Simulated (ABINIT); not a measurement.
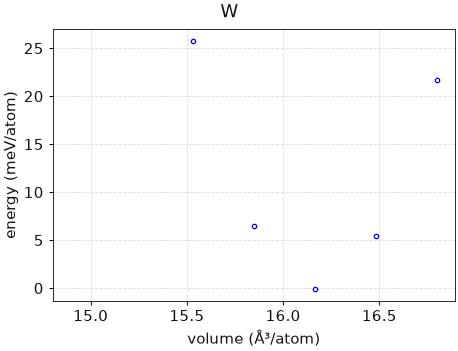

Plotted: energy against volume for W, space group Im-3m (No. 229).

Starting cell:
```
CELL_PARAMETERS angstrom
-1.58234 1.58234 1.58234
1.58234 -1.58234 1.58234
1.58234 1.58234 -1.58234
ATOMIC_POSITIONS crystal
W 0.00000 0.00000 0.00000
```

Computed with ABINIT 10.8.3: plane-wave DFT, no spin polarisation; energies at scaled volumes of the given cell, shape and fractions fixed, counted from the fit's minimum, third-order Birch-Murnaghan fit. Level: PBE.

- k mesh: 12×12×12
- occupations: Fermi–Dirac
- smearing width: 0.05 eV
- potentials: JTH PAW PBE v2.0
- wave cutoff: 435.4 eV
- program settings: ecut fine grid 870.764 eV

The points at volume 14.90 Å³/atom and 15.21 Å³/atom are left out of the plot. What values does the calculation give there?

```json
{"volume (Å³/atom)": "14.90", "energy (meV/atom)": "108"}
{"volume (Å³/atom)": "15.21", "energy (meV/atom)": "59"}
```

Keep in mind: pressures at fixed basis lie under the slope of the energies.

The PBE equation of state behind this took 42 s of wall time on one thread of Arm Neoverse V1. The command was `abinit run.abi > log 2>&1`. The host was shared with other jobs.
